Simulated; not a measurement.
**TlSnH3: a trial structure relaxed**

Where does this trial cell of TlSnH3 go when cell and atoms are let free?

Computed with an electronic-structure code (DFT PBE, scalar-relativistic, plane waves, PAW, unless a step's input says otherwise).

### Step 1. The starting structure

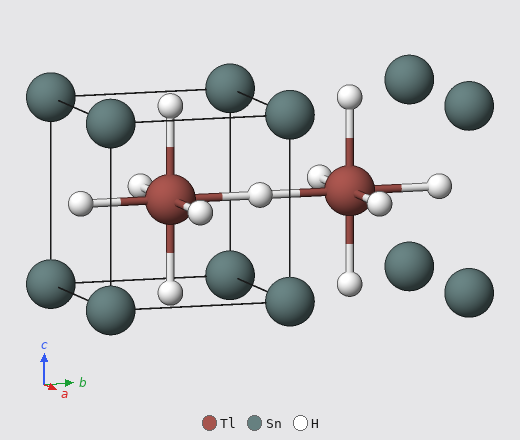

Start, viewed slightly off an axis; thallium brown, tin teal, hydrogen white. 1×2×1 cells are drawn. Atoms on the faces are drawn again on the opposite ones.

Structure file:

```
Tl Sn H
1.0
     4.42465    0.00000    0.00000
     0.00000    4.42465    0.00000
     0.00000    0.00000    4.42465
Tl Sn H
1 1 3
Direct
  0.50000 0.50000 0.50000
  0.00000 0.00000 0.00000
  0.50000 0.00000 0.50000
  0.00000 0.50000 0.50000
  0.50000 0.50000 0.00000
```

A structure generator made this guess: species swapped into a database cell of Ca3BiN (Pm-3m, No. 221), with H on the Ca sites, Sn on the Bi sites and Tl on the N sites. Lengths come from tabulated atomic sizes and are only a guess.

### Step 2. The guess as it stands, on a coarse mesh

Input file input.yaml:

```yaml
crystal:
  lattice:
    - [4.42465017, 0.0, 0.0]
    - [0.0, 4.42465017, 0.0]
    - [0.0, 0.0, 4.42465017]
  atoms:
    - { symbol: Tl, position: [0.5, 0.5, 0.5] }
    - { symbol: Sn, position: [0.0, 0.0, 0.0] }
    - { symbol: H, position: [0.5, 0.0, 0.5] }
    - { symbol: H, position: [0.0, 0.5, 0.5] }
    - { symbol: H, position: [0.5, 0.5, 0.0] }
basis:
  ecutwfc: 420
kpoints:
  mp_grid: { grid: [4, 4, 4] }
hamiltonian:
  xc: pbe
scf:
  occupations: { method: gaussian, width: 0.1 }
  lower_state_search: "off"
output:
  forces: true
  stress: true
  eigenvalues: true
```

Run with:

```
$ dft run input.yaml --threads 1 --pin off --max-ram 2048MiB --backend cpu --events-out ev --progress --plain --runs-dir out
```

The log of the run, cut to the lines that bear on the results:

```text
[...]
SCF converged after 7 iterations
Free energy (F): -17512.074376 eV
[...]
E sigma→0 (E₀):  -17512.062276 eV
Entropy (-TS):   -0.024200 eV (-4.840 meV/atom)
Fermi energy:    6.335346 eV
[...]
--- Forces (eV/Å), atoms counted from 1 ---
  atom   1  Tl     0.00000000     0.00000000     0.00000000
  atom   2  Sn    -0.00000000     0.00000000     0.00000000
  atom   3  H      0.00000000    -0.00000000     0.00000000
  atom   4  H      0.00000000     0.00000000     0.00000000
  atom   5  H      0.00000000     0.00000000     0.00000000
[...]
--- Stress (GPa, compression-positive) ---
       -4.402516       0.000000       0.000000
        0.000000      -4.402516      -0.000000
        0.000000      -0.000000      -4.402516
  P = ⅓ Tr σ = -4.4025 GPa (-44.025 kbar)
--- Band table (eV; the first three rows and the last of 10) ---
  k-point 0: bands = ["-16.0584", "-16.0584", "-16.0527", "-16.0527", "-16.0527", "-5.2623", "-5.2623", "-4.9233", "-4.9233", "-4.9233", "-3.4404", "1.0964", "5.0420", "5.0420", "6.0456", "6.0456", "6.0456", "10.7172", "11.3997", "11.3997"]
[...]
```

Wall time 1.2 s (1 thread of Intel Xeon Platinum 8488C (Sapphire Rapids), shared host); peak memory 0.37 GiB.

Read-out: pressure -4.4 GPa, largest force 0.00 eV/Å, gap on this mesh none (metal). A cheap, loose relaxation comes first.

### Step 3. Rough relaxation on the coarse mesh

input.yaml: that of step 2 with these lines changed.

```diff
@@ -24 +24,6 @@
   eigenvalues: true
+relax:
+  adjacent_minimum: "off"
+  f_tol: 0.04
+  max_steps: 70
+  cell: { stress_tol: 0.4 }
```

Run with:

```
$ dft run input.yaml --threads 1 --pin off --max-ram 2048MiB --backend cpu --events-out ev --progress --plain --runs-dir out
```

The log of the run:

```text
Warning: RAYON_NUM_THREADS=1 ignored (pool sized by the plan → 1); use --threads N
Engine: dft, x86_64-unknown-linux-gnu
Pseudopotentials: kind: paw
Pseudopotential: Tl, paw, valence charge 13, recommended cutoff 420 eV (normal), Tl.paw
Pseudopotential: Sn, paw, valence charge 14, recommended cutoff 420 eV (normal), Sn.paw
Pseudopotential: H, paw, valence charge 1, recommended cutoff 420 eV (normal), H.paw
Functional definition: PBE
  parameter kappa = 0.804
  parameter beta = 0.06672455060314922
  exchange = pbe_x(kappa = kappa, mu = beta*pi^2/3)
  correlation = pbe_c(beta = beta)
Crystal: 5 atoms, lattice volume = 86.624 Å³
Basis set: ecut = 420 eV, 1743 PW (Γ), exchange–correlation on 60×60×60 points (8 copies of the dense FFT grid, shifted against one another)
Bands: 20, of which v1, the nominal top of the filled ones, is band 15 counted from 1 (14 counted from 0)
Symmetry: 48 space group operations
Space group: Pm-3m (ITA 221), of the structure as read, at distance tolerance 4.4e-5 Å
k-points: 10 of 64
Non-local potential: Tl, projectors of the file, l = 0: 2, l = 1: 2, l = 2: 2, l = 3: 1
Non-local potential: Sn, projectors of the file, l = 0: 2, l = 1: 2, l = 2: 2, l = 3: 2
Non-local potential: H, projectors of the file, l = 0: 2, l = 1: 1
PAW form: soft (Blöchl's): semilocal exchange-correlation on the pseudo side does not see the compensation charge
PAW one-centre angular grid: Tl, 590 points (default); XC on 64 Gauss nodes
PAW one-centre angular grid: Sn, 590 points (default); XC on 64 Gauss nodes
PAW one-centre angular grid: H, 110 points (default); XC on 64 Gauss nodes
Initial density: superposition of atomic densities (neutral atoms: chi_scale 0, normalization atom), corrected by the library's trained network
Initial wavefunctions: pseudopotential atomic-orbital guess
Functional: x = pbe(κ = 0.804, μ = 0.2195149727645171), c = pbe(β = 0.06672455060314922)
SCF iter   1: F=—  HF=-17512.101132 eV  |F-HF|=—  |Δ(HF+E_count)|=         —  Δρ=6.05e-3  dr2=9.87e-2  ethr=1.77e-3  ⟨swp⟩=6.2  Hψ=1013  notcnv=0
preconditioner: auto → Resta (q_TF=auto, 2.286 Å⁻¹)  ε∞=3.9  [insulator: Δε(μ)=0.136 eV  Ē_g=10.509 eV  σ=0.100 eV  W_gap=0.65  n_scr=18 (ndim 8)  ℏωp=17.8 eV  f_vac=0.000  D(μ)=3.27/eV (n_scr^D=26)  ε∞_Penn≈3.9]
SCF iter   2: F=—  HF=-17512.076002 eV  |F-HF|=—  |Δ(HF+E_count)|=   2.51e-2  Δρ=2.35e-3  dr2=9.93e-3  ethr=3.29e-4  ⟨swp⟩=1.4  Hψ=286  notcnv=0  defer=1
preconditioner: auto → Kerker (q_TF=auto, 2.286 Å⁻¹)  [metal: Δε(μ)=0.034 eV  Ē_g=10.619 eV  σ=0.100 eV  W_gap=0.19  n_scr=18 (ndim 8)  ℏωp=17.8 eV  f_vac=0.000  D(μ)=4.64/eV (n_scr^D=32)]
SCF iter   3: F=—  HF=-17512.074276 eV  |F-HF|=—  |Δ(HF+E_count)|=   1.73e-3  Δρ=9.39e-4  dr2=1.09e-3  ethr=3.31e-5  ⟨swp⟩=1.7  Hψ=220  notcnv=0  defer=1
SCF iter   4: F=—  HF=-17512.074299 eV  |F-HF|=—  |Δ(HF+E_count)|=   2.28e-5  Δρ=2.92e-4  dr2=1.14e-4  ethr=3.62e-6  ⟨swp⟩=2.5  Hψ=293  notcnv=0  defer=1
SCF iter   5: F=—  HF=-17512.074339 eV  |F-HF|=—  |Δ(HF+E_count)|=   3.99e-5  Δρ=9.76e-5  dr2=8.93e-6  ethr=3.80e-7  ⟨swp⟩=2.6  Hψ=319  notcnv=0  defer=1
SCF iter   6: F=—  HF=-17512.074376 eV  |F-HF|=—  |Δ(HF+E_count)|=   3.73e-5  Δρ=2.36e-5  dr2=6.77e-7  ethr=2.98e-8  ⟨swp⟩=2.1  Hψ=256  notcnv=0  defer=1
SCF iter   7: F=-17512.074376 eV  HF=-17512.074376 eV  |F-HF|=2.02e-8  |Δ(HF+E_count)|=   4.73e-7  Δρ=6.41e-6  dr2=3.01e-8  ethr=3.33e-10  ⟨swp⟩=8.5  Hψ=1024  notcnv=0
SCF 1 converged in 7 iterations: F = -17512.074376 eV  dr2 = 3.01e-8
relax step   1: F+E_penalty+E_count = -17512.07437637 eV  Δ(F+E_penalty+E_count) = +0.000e0 eV  max|allowed force component| = 1.345e-28 eV/Å  Δτ_max = 0.0000 Å  P = -4.403 GPa  Ω = 86.624 Å³  (7 SCF iters, dr2 threshold 1.00e-7 eV, accepted)
Crystal: 5 atoms, lattice volume = 74.563 Å³
Basis set: ecut = 420 eV, 1419 PW (Γ), exchange–correlation on 60×60×60 points (8 copies of the dense FFT grid, shifted against one another)
Initial density: handed on by an earlier stage of this run
Initial wavefunctions: those handed on with the density
iter 1 solved again at ethr=6.86e-5 eV; its pass at ethr=3.10e-3 eV (dr2=2.06e-2 eV) is discarded
SCF iter   1: F=—  HF=-17512.289829 eV  |F-HF|=—  |Δ(HF+E_count)|=         —  Δρ=5.01e-3  dr2=2.05e-2  ethr=6.86e-5  ⟨swp⟩=1.4  Hψ=1258  notcnv=0
preconditioner: auto → Resta (q_TF=auto, 2.344 Å⁻¹)  ε∞=3.2  [insulator: Δε(μ)=0.123 eV  Ē_g=15.923 eV  σ=0.100 eV  W_gap=0.61  n_scr=18 (ndim 8)  ℏωp=23.6 eV  f_vac=0.000  D(μ)=2.35/eV (n_scr^D=18)  ε∞_Penn≈3.2]
SCF iter   2: F=—  HF=-17512.283284 eV  |F-HF|=—  |Δ(HF+E_count)|=   6.54e-3  Δρ=2.28e-3  dr2=3.55e-3  ethr=6.82e-5  ⟨swp⟩=2.6  Hψ=303  notcnv=0
SCF iter   3: F=—  HF=-17512.282290 eV  |F-HF|=—  |Δ(HF+E_count)|=   9.94e-4  Δρ=3.86e-4  dr2=7.77e-5  ethr=1.18e-5  ⟨swp⟩=2.0  Hψ=239  notcnv=0
SCF iter   4: F=—  HF=-17512.282296 eV  |F-HF|=—  |Δ(HF+E_count)|=   6.15e-6  Δρ=8.27e-5  dr2=3.27e-6  ethr=2.59e-7  ⟨swp⟩=2.1  Hψ=256  notcnv=0
SCF iter   5: F=-17512.282300 eV  HF=-17512.282299 eV  |F-HF|=1.23e-7  |Δ(HF+E_count)|=   3.28e-6  Δρ=1.65e-5  dr2=2.12e-7  ethr=1.67e-9  ⟨swp⟩=7.2  Hψ=1005  notcnv=0
SCF 2 converged in 5 iterations: F = -17512.282300 eV  dr2 = 2.12e-7
relax step   2: F+E_penalty+E_count = -17512.28229961 eV  Δ(F+E_penalty+E_count) = -2.079e-1 eV  max|allowed force component| = 2.845e-29 eV/Å  Δτ_max = 0.0000 Å  P = -0.176 GPa  Ω = 74.563 Å³  energy of the carried Pulay correction = +6.702e-3 eV  (5 SCF iters, dr2 threshold 5.00e-7 eV, accepted)
Initial wavefunctions: pseudopotential atomic-orbital guess (no wavefunctions were taken with the density)
iter 1 solved again at ethr=1.21e-7 eV; its pass at ethr=3.10e-3 eV (dr2=3.62e-5 eV) is discarded
SCF iter   1: F=—  HF=-17512.277110 eV  |F-HF|=—  |Δ(HF+E_count)|=         —  Δρ=2.86e-4  dr2=8.00e-6  ethr=1.21e-7  ⟨swp⟩=3.0  Hψ=1570  notcnv=0
preconditioner: auto → Resta (q_TF=auto, 2.344 Å⁻¹)  ε∞=3.2  [insulator: Δε(μ)=0.109 eV  Ē_g=15.995 eV  σ=0.100 eV  W_gap=0.56  n_scr=18 (ndim 8)  ℏωp=23.6 eV  f_vac=0.000  D(μ)=2.53/eV (n_scr^D=18)  ε∞_Penn≈3.2]
SCF iter   2: F=—  HF=-17512.277131 eV  |F-HF|=—  |Δ(HF+E_count)|=   2.10e-5  Δρ=1.47e-4  dr2=1.85e-6  ethr=2.67e-8  ⟨swp⟩=3.0  Hψ=370  notcnv=0
SCF iter   3: F=—  HF=-17512.277144 eV  |F-HF|=—  |Δ(HF+E_count)|=   1.26e-5  Δρ=1.93e-5  dr2=4.19e-8  ethr=6.16e-9  ⟨swp⟩=2.0  Hψ=298  notcnv=0
SCF iter   4: F=-17512.277144 eV  HF=-17512.277144 eV  |F-HF|=1.37e-9  |Δ(HF+E_count)|=   2.21e-7  Δρ=1.52e-6  dr2=1.75e-9  ethr=1.07e-11  ⟨swp⟩=6.4  Hψ=936  notcnv=0
SCF 3 converged in 4 iterations: F = -17512.277144 eV  dr2 = 1.75e-9
relax step   3: F+E_penalty+E_count = -17512.27714389 eV  Δ(F+E_penalty+E_count) = +5.156e-3 eV  max|allowed force component| = 1.007e-29 eV/Å  Δτ_max = 0.0000 Å  P = -0.224 GPa  Ω = 74.563 Å³  stress off target by 2.24e-1 GPa  SCF on the basis re-selected at this cell (its energy is not comparable with the rows above)  (4 SCF iters)
basis re-selected at this cell: Δ(F+E_penalty+E_count) = +5.156e-3 eV, ΔP = -0.048 GPa vs the last step (what re-selecting the basis moved, of the pressure what is left beyond the Pulay correction that the steps carried, after the strain that the cell walked since its last selection, with what the two solves' SCF thresholds leave and, on support functions, any second-order correction that the steps lacked; it is no measure of the basis error at this ecutwfc). This SCF's stress stands 2.24e-1 GPa from its target on what of the cell is left free (relax.cell.stress_tol is 4.00e-1 GPa) and its largest allowed force component is 1.01e-29 eV/Å (relax.f_tol is 4.00e-2 eV/Å): within both
SCF converged after 4 iterations
Free energy (F): -17512.277144 eV
Harris-Foulkes:  -17512.277144 eV  (|F-HF|=1.37e-9)
Internal energy: -17512.264468 eV  (E = F + TS)
E sigma→0 (E₀):  -17512.270806 eV
Entropy (-TS):   -0.012676 eV (-2.535 meV/atom)
Fermi energy:    8.123930 eV
--- Per-component energies (eV) ---
  E_band       = -144.757177
  E_kinetic    = 557.541684
  E_local      = -1969.805816  (includes V_loc(G=0)·N_el)
  E_nonlocal   = 287.896740
  E_hartree    = 938.841700
  E_xc         = -637.418150
  E_vxc        = -269.309171  (∫ρ·V_xc dr)
  E_paw        = -14301.424382  (= ΣΔE_a)
  E_vpaw       = -628.760849  (= ΣTr[D̂ρ^β])
  E_aug_tail   = -0.003083  (compensation charges beyond the density's cutoff)
  E_ewald      = -2387.893162
  E_smearing   = -0.012676  (= −TS)
  E_closure    = -0.000000  (closes the sum)
  Σ components = -17512.277144   (vs F -17512.277144, Δ=0.00e0)
--- Forces (eV/Å), atoms counted from 1 ---
  atom   1  Tl     0.00000000    -0.00000000     0.00000000
  atom   2  Sn     0.00000000     0.00000000     0.00000000
  atom   3  H      0.00000000    -0.00000000     0.00000000
  atom   4  H      0.00000000    -0.00000000    -0.00000000
  atom   5  H     -0.00000000    -0.00000000     0.00000000
  max |Σ_I F_I| component: 1.27e-29 eV/Å
--- Stress (GPa, compression-positive) ---
       -0.223684      -0.000000      -0.000000
       -0.000000      -0.223684       0.000000
       -0.000000       0.000000      -0.223684
  P = ⅓ Tr σ = -0.2237 GPa (-2.237 kbar)
--- Band table (eV; the first three rows and the last of 10) ---
  k-point 0: bands = ["-14.1252", "-14.1252", "-14.1139", "-14.1139", "-14.1139", "-4.0312", "-4.0312", "-3.4983", "-3.4983", "-3.4983", "-2.7644", "3.1537", "6.7335", "6.7335", "7.5788", "7.5788", "7.5788", "13.7963", "13.9312", "13.9312"]
  k-point 1: bands = ["-14.1247", "-14.1181", "-14.1158", "-14.1158", "-14.1136", "-4.0270", "-3.9078", "-3.5224", "-3.5224", "-3.4973", "-2.2115", "1.9522", "5.1280", "6.8611", "8.1830", "8.1830", "9.6878", "11.5098", "12.4719", "12.4719"]
  k-point 2: bands = ["-14.1243", "-14.1178", "-14.1178", "-14.1134", "-14.1109", "-4.0227", "-3.7966", "-3.5463", "-3.5463", "-3.4964", "-0.7295", "-0.2682", "5.0376", "7.0052", "8.7159", "9.4987", "9.4987", "10.4608", "10.4608", "12.6629"]
  k-point 9: bands = ["-14.1227", "-14.1227", "-14.1227", "-14.1028", "-14.1028", "-3.6035", "-3.6035", "-3.6035", "-3.5436", "-3.5436", "1.8513", "2.6090", "3.2247", "3.2247", "3.2247", "6.8034", "6.8034", "6.8034", "17.6092", "17.6092"]
--- Relaxed structure (2 steps of the walk, 2 accepted, 1 SCFs on fresh bases) ---
  F+E_penalty+E_count = -17512.27714389 eV   max|allowed force component| = 1.007e-29 eV/Å   (the final SCF, on the basis selected at the relaxed cell)
  cell:  # Å, volume = 74.5626 Å³
    - [4.2089484742125, -2.5679065925163143e-34, -2.8246972517679458e-33]
    - [-2.5679065925163143e-34, 4.2089484742125, -2.5679065925163143e-34]
    - [-2.8246972517679458e-33, -2.5679065925163143e-34, 4.2089484742125]
  atoms:
    - { symbol: Tl, position: [0.5, 0.5, 0.5] }
    - { symbol: Sn, position: [7.889319810795042e-35, -4.189500865042884e-35, 9.430911038191775e-36] }
    - { symbol: H, position: [0.5, 1.1607275123928342e-35, 0.5] }
    - { symbol: H, position: [-7.254546952455243e-36, 0.5, 0.5] }
    - { symbol: H, position: [0.5, 0.5, -3.264546128604851e-36] }
```

It took 3.5 s on 1 thread of Intel Xeon Platinum 8488C (Sapphire Rapids), shared host; peak memory 0.39 GiB.

The steps of the relaxation:

```csv
step,E - E(step 1) (eV/cell),largest force component (eV/Å),pressure (GPa),volume (Å³)
1,0.0000,0.0000,-4.40,86.62
2,-0.2079,0.0000,-0.18,74.56
3,-0.2028,0.0000,-0.22,74.56
```

Step 1 is the start. Step 3 repeats the geometry before it on a plane-wave basis chosen anew for that cell, so its energy need not be comparable with the rows above.

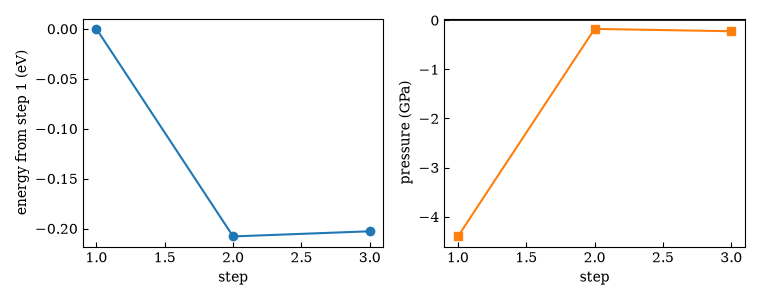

Energy and pressure along the relaxation.

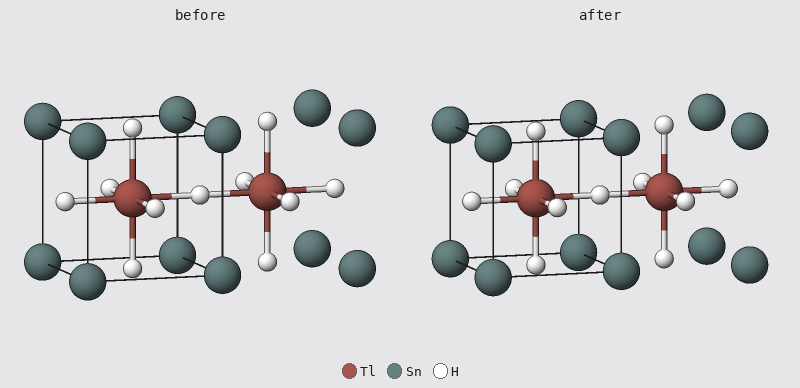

Before and after, at one scale.

|  | before | after | change |
| --- | --- | --- | --- |
| a (Å) | 4.425 | 4.209 | -4.9 % |
| b (Å) | 4.425 | 4.209 | -4.9 % |
| c (Å) | 4.425 | 4.209 | -4.9 % |
| volume (Å³/atom) | 17.32 | 14.91 | -13.9 % |
| shortest distance (Å) | 2.212 | 2.104 | -4.9 % |
| space group (0.01 Å) | Pm-3m | Pm-3m | same |

Forces and stress were held to the start's 48 operations: a distortion of lower symmetry was not tested.

(Continued in part 2 of 2.)
